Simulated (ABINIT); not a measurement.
# FeS2 (Marcasite): G0W0 on several meshes in ABINIT, part 2 of 2

Aim: the GW shift of FeS2 (Marcasite) against the k mesh.

ABINIT 10.8.3; PBE and many-body steps on it, plane waves. Known limits of the many-body steps: not at the basis limit; no spin polarisation; d states lean on the start; coarse k mesh.

So far. Step 4 (4×2×4): The gap on the mesh goes from 0.81 eV to 0.53 eV, a correction of −0.28 eV. Step 5 (Empty states on the mesh, 2×2×2 mesh, 139 bands): On this mesh the gap is 0.903 eV.

## 7. 2×2×2

This step: G0W0 on PBE, plane waves, norm-conserving pseudopotentials.

Contents of run.abi:

```
acell 3*1.0 Angstrom
rprim 
  4.444600000000 0.000000000000 0.000000000000
  0.000000000000 5.424600000000 0.000000000000
  0.000000000000 0.000000000000 3.386400000000
ntypat 2
znucl 26 16
natom 6
typat 1 1 2 2 2 2
xred 
  0.000000000000 0.000000000000 0.000000000000
  0.500000000000 0.500000000000 0.500000000000
  0.200400000000 0.378700000000 0.000000000000
  0.799600000000 0.621300000000 0.000000000000
  0.700400000000 0.121300000000 0.500000000000
  0.299600000000 0.878700000000 0.500000000000
pp_dirpath "pseudos"
pseudos "Fe.upf, S.upf"
ecut 41
ngkpt 2 2 2
nshiftk 1
shiftk 0 0 0
kptopt 1
chksymbreak 0
istwfk *1
occopt 1
irdwfk 1
optdriver 4
nband 127
gwcalctyp 0
ecutsigx 41
symsigma 1
nkptgw 3
kptgw 
  0.5000000000 0.0000000000 0.0000000000
  0.0000000000 0.5000000000 0.5000000000
  0.0000000000 0.0000000000 0.0000000000
bdgw 
  27 30
  27 30
  27 30
ecuteps 5.2
irdscr 1
ppmodel 1
indata_prefix "in"
outdata_prefix "out"
tmpdata_prefix "tmp"
```

The run is started by

```console
$ OMP_NUM_THREADS=1 mpirun -n 16 abinit run.abi > log
```

Numbers of over 12 decimals in the logs are rounded to 6 here.

The log of the run:

```text
.Version 10.8.3 of ABINIT. v10.8.2 released Aug 2026.

 Symmetries : space group Pn n m (# 58); Bravais oP (primitive ortho.)
[... echo of the input left out ...]
== DATASET  1 ==================================================================
-   mpi_nproc: 16, omp_nthreads: 1 (-1 if OMP is not activated)

--- !DatasetInfo
iteration_state: {dtset: 1, }
dimensions: {natom: 6, nkpt: 8, mband: 127, nsppol: 1, nspinor: 1, nspden: 1, mpw: 6944, }
cutoff_energies: {ecut:  41.0, pawecutdg:  -1.0, }
electrons: {nelect:   5.60000000E+01, charge:   0.00000000E+00, occopt:   1.00000000E+00, tsmear:   1.00000000E-02, }

 SIGMA: Calculation of the GW corrections

 Based on a program developped by R.W. Godby, V. Olevano, G. Onida, and L. Reining.
 Incorporated in ABINIT by V. Olevano, G.-M. Rignanese, and M. Torrent.
.Using double precision arithmetic ; gwpc =  8

[... cell and pseudopotentials left out ...]
--------------------------------------------------------------------------------

 ==== K-mesh for the wavefunctions ====
 Number of points in the irreducible wedge :     8
[... list of points left out ...]
 Together with  8 symmetry operations and time-reversal symmetry
 yields     8 points in the full Brillouin Zone.

 ==== Q-mesh for screening function ====
 Number of points in the irreducible wedge :     8
[... list of points left out ...]
 Together with  8 symmetry operations and time-reversal symmetry
 yields     8 points in the full Brillouin Zone.

 vcoul_init : cutoff-mode = AUXILIARY_FUNCTION
 q-points for optical limit:   1
     1)      0.000010    0.000020    0.000030
 setmesh: FFT mesh size selected  =    50x   60x   40
          total number of points  =       120000

 Number of electrons calculated from density =   56.0000; Expected =   56.0000
[...]
number of plane-waves for wavefunctions          6907
 number of bands                                   127
 number of q-points in IBZ                           8
 number of frequencies                               2
 number of real frequencies                          1
 number of imag frequencies                          1

 matrix elements of self-energy operator (all in [eV])

 Perturbative Calculation

--- !SelfEnergy_ee
iteration_state: {dtset: 1, }
kpoint     : [   0.500,    0.000,    0.000, ]
spin       : 1
KS_gap     :    1.773
QP_gap     :    2.021
Delta_QP_KS:    0.249
data: !SigmaeeData |
     Band     E0 <VxcDFT>   SigX SigC(E0)      Z dSigC/dE  Sig(E)    E-E0       E
       27   9.187 -22.800 -25.764   4.190   0.742  -0.348 -21.890   0.910  10.096
       28   9.187 -22.800 -25.764   4.190   0.742  -0.348 -21.890   0.910  10.096
       29  10.959 -22.014 -16.269  -4.192   0.746  -0.340 -20.856   1.158  12.118
[...]
--- !SelfEnergy_ee
iteration_state: {dtset: 1, }
kpoint     : [   0.000,    0.500,    0.500, ]
spin       : 1
KS_gap     :    1.134
QP_gap     :    1.461
Delta_QP_KS:    0.327
data: !SigmaeeData |
     Band     E0 <VxcDFT>   SigX SigC(E0)      Z dSigC/dE  Sig(E)    E-E0       E
[...]
--- !SelfEnergy_ee
iteration_state: {dtset: 1, }
kpoint     : [   0.000,    0.000,    0.000, ]
spin       : 1
KS_gap     :    1.739
QP_gap     :    0.993
Delta_QP_KS:   -0.746
data: !SigmaeeData |
     Band     E0 <VxcDFT>   SigX SigC(E0)      Z dSigC/dE  Sig(E)    E-E0       E
[...]
29  10.492 -13.153  -9.097  -3.476   0.791  -0.264 -12.694   0.459  10.951
       30  10.678 -26.684 -21.958  -2.653   0.727  -0.376 -25.178   1.506  12.184

== END DATASET(S) ==============================================================
================================================================================

 -outvars: echo values of variables after computation  --------
           etotal      0.0000000000E+00
            nband         127
             nkpt           8
          spgroup          58
 [... the other variables as echoed above ...]

 Calculation completed.
```

Elapsed: 12 s, on 16 MPI ranks of Arm Neoverse N1, shared host; peak memory 3.2 GiB.

Numbers from this step:

```
G0W0 gap on the points computed              : 0.7590 eV
starting gap on the mesh                     : 0.9034 eV
k of the valence top                         : 0, 0.5, 0.5
k of the conduction bottom                   : 0, 0, 0
Z at the valence top                         : 0.713
Z at the conduction bottom                   : 0.791
least direct G0W0 gap on the computed points : 0.9920 eV
```

Against G0W0 in ABINIT (4×2×4 mesh, 127 bands, screening to 141.5 eV, Godby-Needs plasmon pole), the gap moves by +0.227 eV.

## 8. Empty states on the mesh, 4×4×4 mesh, 139 bands

This step: DFT, PBE, plane waves, norm-conserving pseudopotentials.

Changes to run.abi since step 7:

```diff
@@ -19,3 +19,3 @@
 ecut 41
-ngkpt 2 2 2
+ngkpt 4 4 4
 nshiftk 1
@@ -24,22 +24,10 @@
 chksymbreak 0
+iscf -2
+irdden 1
 istwfk *1
-occopt 1
-irdwfk 1
-optdriver 4
-nband 127
-gwcalctyp 0
-ecutsigx 41
-symsigma 1
-nkptgw 3
-kptgw 
-  0.5000000000 0.0000000000 0.0000000000
-  0.0000000000 0.5000000000 0.5000000000
-  0.0000000000 0.0000000000 0.0000000000
-bdgw 
-  27 30
-  27 30
-  27 30
-ecuteps 5.2
-irdscr 1
-ppmodel 1
+nband 139
+nbdbuf 12
+tolwfr 1e-09
+nstep 60
+prtvol 0
 indata_prefix "in"
```

The log of the run:

```text
.Version 10.8.3 of ABINIT. v10.8.2 released Aug 2026.

 Symmetries : space group Pn n m (# 58); Bravais oP (primitive ortho.)
[... echo of the input left out ...]
== DATASET  1 ==================================================================
-   mpi_nproc: 16, omp_nthreads: 1 (-1 if OMP is not activated)
-    --> not optimal distribution: autoparal keyword recommended in input file <--

--- !DatasetInfo
iteration_state: {dtset: 1, }
dimensions: {natom: 6, nkpt: 27, mband: 139, nsppol: 1, nspinor: 1, nspden: 1, mpw: 6944, }
cutoff_energies: {ecut:  41.0, pawecutdg:  -1.0, }
[...]
2.23084    2.23243    2.23588    2.25172    2.25731    2.25803    2.29637    2.30302
   2.34777    2.35336    2.35682    2.39115    2.39587    2.41357    2.42937    2.43256
   2.44922    2.48630    2.48876
 prteigrs : prtvol=0 or 1, do not print more k-points.

== END DATASET(S) ==============================================================
================================================================================

 -outvars: echo values of variables after computation  --------
            nband         139
             nkpt          27
          spgroup          58
 [... the other variables as echoed above ...]

 Calculation completed.
```

The job ended after 1.9 min (16 MPI ranks; peak memory 1.6 GiB).

This step gave:

- gap: 0.8106 eV
- k of the valence top: 0, 0.5, 0.25
- k of the conduction bottom: 0, 0.5, 0.5
- least direct gap: 1.109 eV
- k points computed: 27
- lowest point of the top converged band, above the valence top: 52.7626 eV

On this mesh the gap is 0.811 eV.

## 9. Screening, 4×4×4 mesh, 127 bands, screening to 141.5 eV

This step: RPA screening on PBE, plane waves, norm-conserving pseudopotentials.

Changes to run.abi since step 8:

```diff
@@ -24,10 +24,11 @@
 chksymbreak 0
-iscf -2
-irdden 1
 istwfk *1
-nband 139
-nbdbuf 12
-tolwfr 1e-09
-nstep 60
-prtvol 0
+occopt 1
+irdwfk 1
+optdriver 3
+nband 127
+ecuteps 5.2
+inclvkb 2
+awtr 1
+symchi 1
 indata_prefix "in"
```

The log of the run:

```text
.Version 10.8.3 of ABINIT. v10.8.2 released Aug 2026.

 Symmetries : space group Pn n m (# 58); Bravais oP (primitive ortho.)
[... echo of the input left out ...]
== DATASET  1 ==================================================================
-   mpi_nproc: 16, omp_nthreads: 1 (-1 if OMP is not activated)

--- !DatasetInfo
iteration_state: {dtset: 1, }
dimensions: {natom: 6, nkpt: 27, mband: 127, nsppol: 1, nspinor: 1, nspden: 1, mpw: 6944, }
cutoff_energies: {ecut:  41.0, pawecutdg:  -1.0, }
[...]
--------------------------------------------------------------------------------
[... chi0 elements left out ...]
 For q-point:  0.000010 0.000020 0.000030
  dielectric constant =  19.8971
  dielectric constant without local fields =  20.6352

  Average fulfillment of the sum rule on Im[epsilon] for q-point    1 :     50.06  [%]
[... wings left out ...]
  q-point number  2        q = ( 0.250000, 0.000000, 0.000000) [r.l.u.]
--------------------------------------------------------------------------------
[... chi0 elements left out ...]
  Average fulfillment of the sum rule on Im[epsilon] for q-point    2 :     59.11  [%]

 [... 25 further q-points ...]
```

Wall time 11 min (16 MPI ranks); peak memory 16 GiB.

This step gave:

```
ε∞ with local fields, on this mesh, along the program's q direction : 19.90
the same without local fields                                       : 20.64
plasma frequency                                                    : 30.75 eV
plane waves in the screening matrix                                 : 321
```

## 10. 4×4×4

This step: G0W0 on PBE, plane waves, norm-conserving pseudopotentials.

Changes to run.abi since step 9:

```diff
@@ -27,8 +27,21 @@
 irdwfk 1
-optdriver 3
+optdriver 4
 nband 127
+gwcalctyp 0
+ecutsigx 41
+symsigma 1
+nkptgw 4
+kptgw 
+  0.0000000000 0.5000000000 0.2500000000
+  0.0000000000 0.5000000000 0.5000000000
+  0.2500000000 0.2500000000 0.2500000000
+  0.0000000000 0.0000000000 0.0000000000
+bdgw 
+  27 30
+  27 30
+  27 30
+  27 30
 ecuteps 5.2
-inclvkb 2
-awtr 1
-symchi 1
+irdscr 1
+ppmodel 1
 indata_prefix "in"
```

The log of the run:

```text
.Version 10.8.3 of ABINIT. v10.8.2 released Aug 2026.

 Symmetries : space group Pn n m (# 58); Bravais oP (primitive ortho.)
[... echo of the input left out ...]
== DATASET  1 ==================================================================
-   mpi_nproc: 16, omp_nthreads: 1 (-1 if OMP is not activated)

--- !DatasetInfo
iteration_state: {dtset: 1, }
dimensions: {natom: 6, nkpt: 27, mband: 127, nsppol: 1, nspinor: 1, nspden: 1, mpw: 6944, }
cutoff_energies: {ecut:  41.0, pawecutdg:  -1.0, }
[...]
Band     E0 <VxcDFT>   SigX SigC(E0)      Z dSigC/dE  Sig(E)    E-E0       E
[...]
29  10.492 -13.171  -9.507  -3.355   0.787  -0.271 -12.928   0.243  10.735
       30  10.678 -26.706 -22.398  -2.530   0.722  -0.386 -25.423   1.283  11.960

== END DATASET(S) ==============================================================
================================================================================

 -outvars: echo values of variables after computation  --------
           etotal      0.0000000000E+00
            nband         127
             nkpt          27
          spgroup          58
 [... the other variables as echoed above ...]

 Calculation completed.
```

Elapsed: 55 s, on 16 MPI ranks; peak memory 7.8 GiB; 15 min of CPU time.

This step gave:

* G0W0 gap on the mesh: 0.5270 eV
* starting gap on the mesh: 0.8106 eV
* k of the valence top: 0, 0.5, 0.25
* k of the conduction bottom: 0, 0, 0
* least direct G0W0 gap on the computed points: 0.9500 eV

Against G0W0 in ABINIT (4×2×4 mesh, 127 bands, screening to 141.5 eV, Godby-Needs plasmon pole), the gap moves by −0.005 eV.

## 11. The runs together

Times are wall times on 16 MPI ranks of Arm Neoverse N1, shared host, good to a factor of about two. A run's time includes the screening step that it read.

```csv
run,mesh,bands,screening cutoff (eV),DFT gap (eV),gap on the mesh (eV),direct (eV),ε∞ used,time
4×2×4,4×2×4,127,141.5,0.811,0.532,0.963,19.75,5.7 min
2×2×2,2×2×2,127,141.5,0.903,0.759,0.992,18.19,60 s
4×4×4,4×4×4,127,141.5,0.811,0.527,0.950,19.90,12 min
```

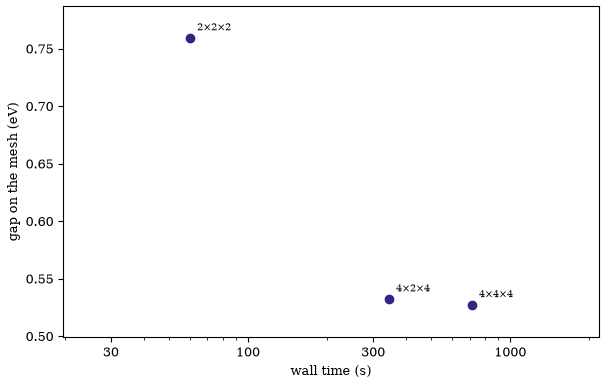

Result against wall time.

## 12. What came out

```json
{
 "4×2×4": "0.532 eV",
 "2×2×2": "0.759 eV",
 "4×4×4": "0.527 eV",
 "known limits": "not at the basis limit; no spin polarisation; d states lean on the start; coarse k mesh"
}
```

2×2×2: +0.227 eV against 4×2×4, +0.093 eV of it in the start. 4×4×4: −0.005 eV against 4×2×4. Bands and cutoff are finite, so the gap is not at the basis limit. The miss can reach some tenths of an eV and take either sign; the mesh is an error of its own. The 4×2×4 mesh is coarse for this cell, which bears on the long-range parts of exchange and screening. The runs have no spin polarisation. For a closed low-spin shell that is the natural state; where a d or f shell is open it is a constraint, and the gap is then not the crystal's own. With d states at the gap, one-shot GW leans hard on its start.

[Paths, hosts, dates, memory and timing lines, banners, echoed tables and standing remarks are left out of the program output.]

[Logs are printed without paths, hosts, clocks, repeated set-up lines and the standing remarks that a program may print on its own settings, such as how far it seeks lower states.]

[Runs of the session that timed out or met a known fault of the program may be left out.]

[Hosts, paths, dates, database ids (printed as entryN), source tags and the programs' standing remarks are cut or masked in the printed files.]

[G0W0 gaps are taken among the corrected bands and points alone; a level outside them can change the order at an edge.]

[Where the unnamed code stands beside ABINIT at settings called matched, ABINIT's density can come from a denser mesh and the files from another edition; pairs whose starting gaps differed by over 0.03 eV were left out, so agreement reads better than it is.]
